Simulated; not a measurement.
Single-point calculation of WSe$_{2}$

WSe$_{2}$ (3 atoms in the cell), computed with DFT r2SCAN, scalar-relativistic, plane waves, PAW, no spin polarisation.

The structure derives from a Materials Project entry. Figures and captions count atoms from 1; the log counts them from 0 in places.

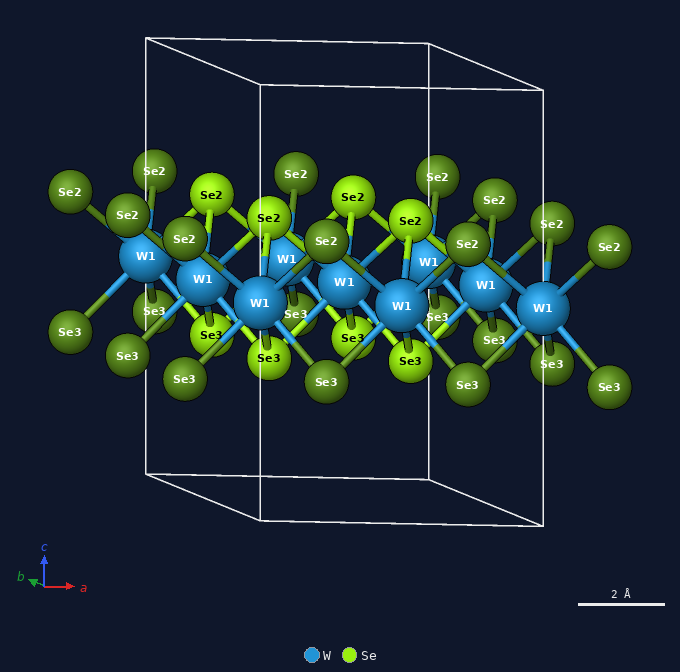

**Figure 1.** The structure (ball-and-stick view of the 2 × 2 repeat of the cell, with the vacuum cut short, seen slightly off an axis; neighbours outside the cell are drawn fainter; atoms are numbered from 1 in the order of the input).

Input file
```yaml
crystal:
  lattice:
    - [3.314363606, 0.0, 0.0]
    - [-1.657181803, 2.8703230802, 0.0]
    - [0.0, 0.0, 16.6586759938]
  atoms:
    - { symbol: W, position: [0.0, 0.0, 0.0] }
    - { symbol: Se, position: [0.3333333333, 0.6666666667, 0.0997031696] }
    - { symbol: Se, position: [0.3333333333, 0.6666666667, 0.9002968304] }
basis:
  ecutwfc: 500
kpoints:
  mp_grid: { grid: [12, 12, 2] }
hamiltonian:
  xc: r2scan
scf:
  occupations: { method: gaussian, width: 0.05 }
output:
  forces: true
  stress: true
  eigenvalues: true
  write_density: true
  write_potential: true
  elf: true
  volumetric_format: npy
```

Hardware: 1 thread of Intel Xeon @ 2.50GHz (Skylake/Cascade Lake), 189 GiB of memory available, shared host.

Launch command:
```bash
dft run input.yaml --threads 1 --pin off --max-ram 2560MiB --backend cpu --events-out ev --progress --plain --runs-dir out
```

The program's output
```
Engine: dft, x86_64-unknown-linux-gnu
Pseudopotentials: kind: paw
Pseudopotential: W, paw, valence charge 14, recommended cutoff 500 eV (meta_gga), W.paw
Pseudopotential: Se, paw, valence charge 16, recommended cutoff 500 eV (meta_gga), Se.paw
Functional definition: r2SCAN
  parameter k0 = 0.174
  parameter k1 = 0.065
  parameter a1 = 4.9479
  exchange = r2scan_x(k0 = k0, k1 = k1, a1 = a1)
  correlation = r2scan_c
Crystal: 3 atoms, lattice volume = 158.479 Å³
Basis set: ecut = 500 eV, 3961 PW (Γ), exchange–correlation on 100×100×500 points (64 copies of the dense FFT grid, shifted against one another)
Bands: 28, of which v1, the nominal top of the filled ones, is band 23 counted from 1 (22 counted from 0)
Symmetry: 12 space group operations
Space group: P-6m2 (ITA 187), of the structure as read, at distance tolerance 5.4e-5 Å
k-points: 38 of 288 (time reversal used)
Non-local potential: W, projectors of the file, l = 0: 3, l = 1: 2, l = 2: 2, l = 3: 1
Non-local potential: Se, projectors of the file, l = 0: 2, l = 1: 2, l = 2: 3, l = 3: 1
PAW form: soft (Blöchl's): semilocal exchange-correlation on the pseudo side does not see the compensation charge
PAW frozen core: W, regenerated for the run's functional (the file was generated under x = pbe(κ = 0.804, μ = 0.2195149727645171), c = pbe(β = 0.06672455060314922))
PAW frozen core: Se, regenerated for the run's functional (the file was generated under x = pbe(κ = 0.804, μ = 0.2195149727645171), c = pbe(β = 0.06672455060314922))
PAW one-centre angular grid: W, 590 points (default); XC on 160 Gauss nodes
PAW one-centre angular grid: Se, 590 points (default); XC on 160 Gauss nodes
Initial density: superposition of atomic densities (neutral atoms: chi_scale 0, normalization atom), corrected by the library's trained network
Initial wavefunctions: pseudopotential atomic-orbital guess
Functional: x = r2scan, c = r2scan; τ floored in thin density (d = 2e-4 eV/Å³)
SCF iter   1: F=—  HF=-21355.278811 eV  |F-HF|=—  |Δ(HF+E_count)|=         —  Δρ=3.49e-3  dr2=1.01e-2  dr2_τ=4.42e-2  ethr=1.77e-3  ⟨swp⟩=8.5  Hψ=5088  notcnv=0
preconditioner: auto → none  [insulator: Δε(μ)=1.634 eV  Ē_g=9.293 eV  σ=0.050 eV  W_gap=1.00  n_scr=16 (ndim 8)  ℏωp=12.5 eV  f_vac=0.602  D(μ)=0.00/eV (n_scr^D=0)  ε∞_Penn≈2.8]
SCF iter   2: F=—  HF=-21355.339896 eV  |F-HF|=—  |Δ(HF+E_count)|=   6.11e-2  Δρ=2.40e-3  dr2=1.20e-2  dr2_τ=1.00e-3  ethr=2.20e-5  ⟨swp⟩=3.0  Hψ=2707  notcnv=0  defer=38
SCF iter   3: F=—  HF=-21355.343169 eV  |F-HF|=—  |Δ(HF+E_count)|=   3.27e-3  Δρ=2.06e-3  dr2=1.62e-2  dr2_τ=6.82e-4  ethr=2.20e-5  ⟨swp⟩=2.1  Hψ=1446  notcnv=0  defer=38
SCF iter   4: F=—  HF=-21355.342876 eV  |F-HF|=—  |Δ(HF+E_count)|=   2.93e-4  Δρ=6.32e-4  dr2=3.95e-4  dr2_τ=4.56e-5  ethr=2.20e-5  ⟨swp⟩=2.0  Hψ=1444  notcnv=0  defer=38
SCF iter   5: F=—  HF=-21355.343361 eV  |F-HF|=—  |Δ(HF+E_count)|=   4.85e-4  Δρ=1.67e-4  dr2=3.19e-5  dr2_τ=1.67e-6  ethr=8.60e-7  ⟨swp⟩=3.3  Hψ=2220  notcnv=0  defer=38
SCF iter   6: F=—  HF=-21355.343395 eV  |F-HF|=—  |Δ(HF+E_count)|=   3.39e-5  Δρ=3.19e-5  dr2=9.61e-7  dr2_τ=4.83e-8  ethr=6.94e-8  ⟨swp⟩=2.2  Hψ=1488  notcnv=0  defer=38
SCF iter   7: F=-21355.343404 eV  HF=-21355.343403 eV  |F-HF|=1.27e-6  |Δ(HF+E_count)|=   7.77e-6  Δρ=7.88e-6  dr2=5.53e-8  dr2_τ=2.10e-8  ethr=2.17e-10  ⟨swp⟩=16.9  Hψ=9590  notcnv=0
SCF 1 converged in 7 iterations: F = -21355.343404 eV  dr2 = 5.53e-8
  greatest PAW one-centre occupation: 1.000 electrons in one spin orbital (limit 2), on the Se atom at site 2 (counted from 0), in its partial waves of l = 2
```

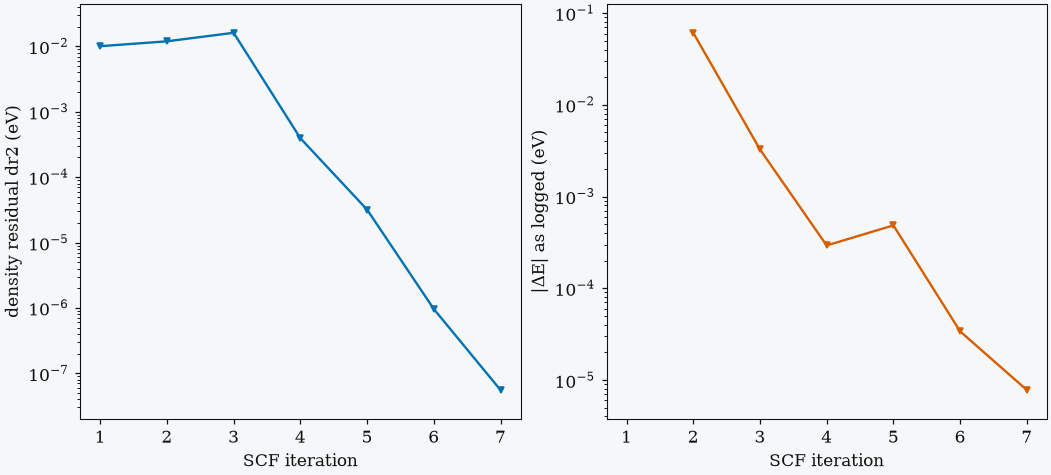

**Figure 2.** Convergence of the self-consistent field: density residual dr2 and size of the energy change against the SCF iteration. The residual falls almost steadily, with no more than small rises.

```
WARN: The output density's exchange-correlation potential varies sharply where the density is thin. Do not read a vacuum level from v_tot or v_xc, or from such a field of the output density. On a cell that repeats whose density bears no net charge and no dipole along the vacuum's axis use v_es (v_loc + v_h of the components); under efield.dipole_correction with no amplitude use v_es + v_field, which holds any external_charges[].barrier, or the levels of the report's work_function block, which leave it out; under a non-zero efield.amplitude the vacuum is tilted and has no level; on a cell that repeats and bears such a dipole with no correction it is tilted too, and efield.dipole_correction with no amplitude gives each side of its ramp a level where efield: is served; in a cell that repeats whose density bears a net charge (total_charge, or a fill off its count) it is curved and has none; of a slab under crystal.periodic whose density bears no net charge use v_es, which has a level on each side, short of where the two are joined; of another it falls or rises all the way out and has none; of a slab beside external_charges read slab_vacuum_level instead, which it has where they leave it neutral. The grid or the basis barely resolves most such structure, and the values can differ between equally converged runs; as a rule a tighter scf.convergence.dr2_threshold does not remove it. Where the density itself ripples (under the LDA too) a higher basis.ecutwfc lessens it. The files hold the spikes' plane waves up to the density's cutoff. Files: v_tot_of_output_density and the like, and their columns of v_z.tsv (output.write_potential); v_xc_of_output_density and the like, and their columns of v_comp_z.tsv (output.write_potential_components). Measured: with its Gaussian average of σ = 0.25 Å subtracted twice, the exchange-correlation potential is over 0.1 eV at 2770 of the grid points where the equally averaged density (valence and model cores) is under 1e-3 e/Å³, and 1.38 eV at the most among them, at an averaged density of 2.4e-8 e/Å³. The input density's (outcome.potential() and, of a run that writes arrays, v_tot and v_xc) is over 0.1 eV, so measured, at 9656 points of its own thin density, 2.91 eV at the most. See output.write_potential in the manual, Limitations
SCF converged after 7 iterations
Free energy (F): -21355.343404 eV
Harris-Foulkes:  -21355.343403 eV  (|F-HF|=1.27e-6)
Internal energy: -21355.343404 eV  (E = F + TS)
E sigma→0 (E₀):  -21355.343404 eV
Fermi energy:    2.314685 eV
--- Per-component energies (eV) ---
  E_band       = -1386.683650
  E_kinetic    = 689.759633
  E_local      = -32149.011601  (includes V_loc(G=0)·N_el)
  E_nonlocal   = -1188.315490
  E_hartree    = 15714.799474
  E_xc         = -446.135925
  E_vxc        = -472.305862  (∫ρ·V_xc dr)
  E_paw        = -12443.732590  (= ΣΔE_a)
  E_vpaw       = 279.586146  (= ΣTr[D̂ρ^β])
  E_aug_tail   = -0.000481  (compensation charges beyond the density's cutoff)
  E_vtau       = 24.008783  (kinetic-family band-sum trace: ∫τ·v_τ [+ j·A + Jᵃ·Aᵃ] dr)
  E_ewald      = 8471.411065
  E_core_change = -4.117489  (= ΣΔE_core)
  E_smearing   = -0.000000  (= −TS)
  E_closure    = -0.000000  (closes the sum)
  Σ components = -21355.343404   (vs F -21355.343404, Δ=0.00e0)
--- Forces (eV/Å), atoms counted from 1 ---
  atom   1  W     -0.00000000    -0.00000000     0.00000000
  atom   2  Se    -0.00000000     0.00000000     0.00028056
  atom   3  Se     0.00000000     0.00000000    -0.00028056
  max |Σ_I F_I| component: 3.93e-17 eV/Å
--- Stress (GPa, compression-positive) ---
        0.000505       0.000000       0.000000
       -0.000000       0.000505       0.000000
        0.000000       0.000000       0.000797
  P = ⅓ Tr σ = 0.0006 GPa (0.006 kbar)
--- Band table (eV; the first three rows and the last of 38) ---
  k-point 0: bands = ["-74.4259", "-46.8855", "-46.8855", "-46.8847", "-46.8847", "-46.8515", "-46.8515", "-46.8501", "-46.8501", "-46.8365", "-46.8339", "-38.0506", "-37.9448", "-37.9448", "-13.8948", "-12.5314", "-4.9143", "-1.0545", "-1.0545", "-0.7334", "0.1166", "0.1166", "1.2335", "4.5850", "4.5850", "4.7646", "4.7646", "6.3562"]
  k-point 1: bands = ["-74.4259", "-46.8855", "-46.8855", "-46.8847", "-46.8847", "-46.8515", "-46.8515", "-46.8501", "-46.8501", "-46.8365", "-46.8339", "-38.0507", "-37.9448", "-37.9448", "-13.8948", "-12.5314", "-4.9143", "-1.0545", "-1.0545", "-0.7334", "0.1166", "0.1166", "1.2335", "4.5850", "4.5850", "4.7646", "4.7646", "6.4543"]
  k-point 2: bands = ["-74.4252", "-46.8854", "-46.8852", "-46.8848", "-46.8844", "-46.8516", "-46.8516", "-46.8503", "-46.8501", "-46.8364", "-46.8337", "-38.0473", "-37.9607", "-37.9484", "-13.7881", "-12.4795", "-4.7792", "-1.3663", "-1.0111", "-0.9532", "-0.0623", "0.1913", "1.1896", "4.3727", "4.3885", "4.6278", "4.7729", "6.6398"]
  k-point 37: bands = ["-74.4142", "-46.8838", "-46.8822", "-46.8821", "-46.8819", "-46.8537", "-46.8525", "-46.8513", "-46.8513", "-46.8343", "-46.8313", "-38.1200", "-38.0925", "-37.9942", "-11.5746", "-11.4203", "-4.0700", "-3.9661", "-3.0227", "-2.4448", "-1.9248", "-0.9584", "1.4926", "3.1368", "4.6104", "5.2147", "6.7313", "7.8385"]
```

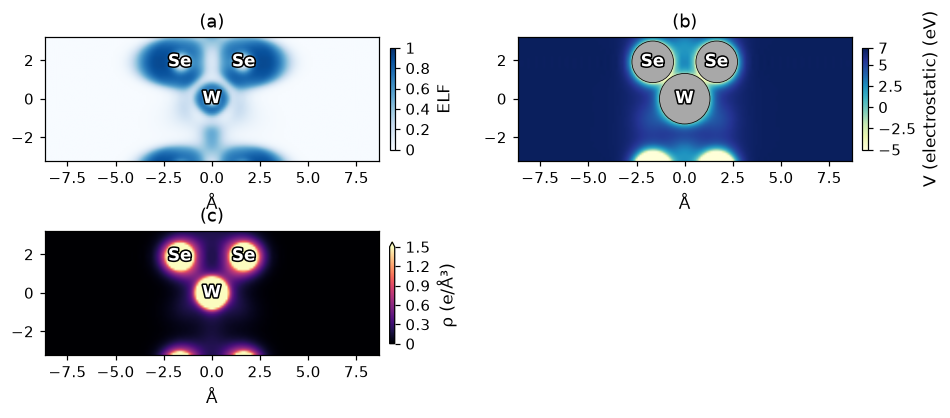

**Figure 3.** (a) ELF; (b) electrostatic potential energy of an electron; (c) valence charge density (pseudo) on the (110) plane of the conventional cell. Grey discs, where drawn, cover atomic cores. W–Se (2.53 Å): ρ at the midpoint is about 0.56 e/Å³; the ELF is about 0.55 at the midpoint. The density dies away to nearly zero in the voids. The strong features right at W lie inside the PAW spheres (semicore, d or f shells) and say nothing about bonding. Outside the cores the potential energy rises away from the atoms and is highest about 2.7 Å from the nearest atoms; outside the discs it spans about 12 eV, and its zero is arbitrary. The fields are those of the smooth PAW valence density.

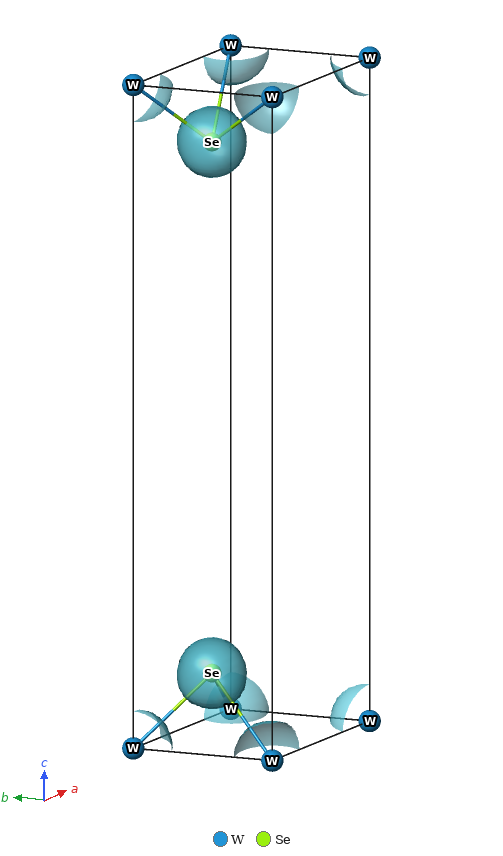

**Figure 4.** Isosurface of the valence charge density (pseudo) at 1 e/Å³ (cyan), seen at an oblique angle. Sticks mark near contacts. The outline is the cell set on symmetry axes. At this value the density breaks into separate islands; it holds about 70 % of the electrons treated as valence (semicore included). It is pinched off along the W–Se (2.53 Å) contacts. On the grid the lowest density along these lines, outside the cores, is 0.56 e/Å³ (W–Se, 2.53 Å).

Key numbers

- outcome: converged
- space group (tolerance 0.01 Å): P-6m2 (187)
- electrons treated: 46
- free energy: −21355.3434 eV
- Fermi energy: 2.315 eV
- gap on the k-point mesh: 1.64 eV
- pressure: 0.00 GPa
- largest force (length of the vector): under 0.001 eV/Å
- wall time: 84 s
- peak memory: 0.74 GiB

Notes

Warnings of the run: the exchange-correlation potential is rough where the density is thin. Spin–orbit coupling is left out, which matters for W.
